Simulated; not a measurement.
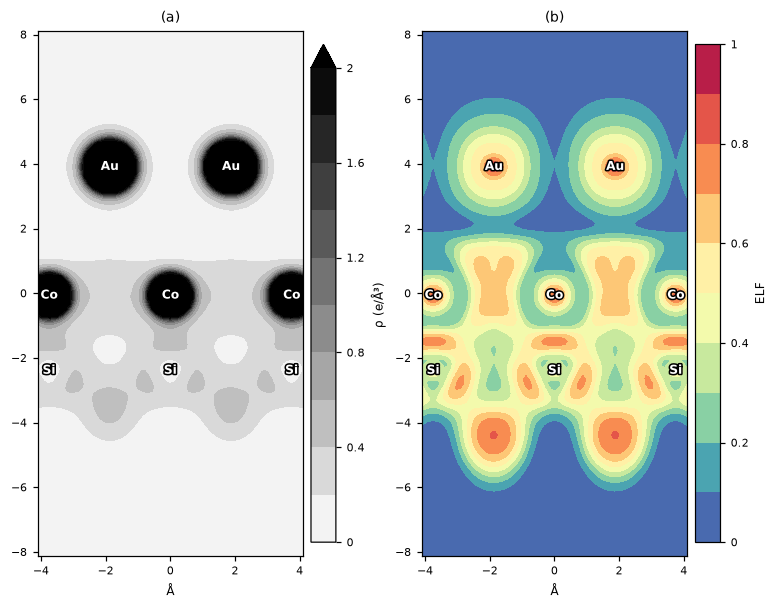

Figure. Co$_{2}$Si$_{4}$Au (slab). (a) valence electron density; (b) electron localisation function on the (100) plane of the calculation cell, a cut from vacuum to vacuum.

A point of a scan over the structure, not its minimum; not relaxed (largest force 0.6 eV/Å); computed without spin polarisation; PAW files of the earlier set (soft_1).

All numbers below come from DFT PBE+D3(BJ), scalar-relativistic, plane waves, PAW.

The density is the valence pseudo-density of a PAW calculation; it isn't the true density close to the nuclei.

What does the map show?

Answer. The plane passes through Si, Co and Au nuclei. Co–Si (2.31 Å): ρ is about 0.51 e/Å³ halfway; the ELF peaks at about 0.75 between the atoms. The density dies away to nearly zero in the vacuum. The features right at Co and Au lie inside the PAW spheres, where the map follows smoothed inner orbitals and isn't to be read closely.

Time and hardware: a run of the PBE+D3(BJ) single point behind this (7 atoms in its input) needed 55 s of wall time on one thread of Arm Neoverse V1, with a peak memory of 0.52 GiB. The host was shared with other jobs. The program was a development build.
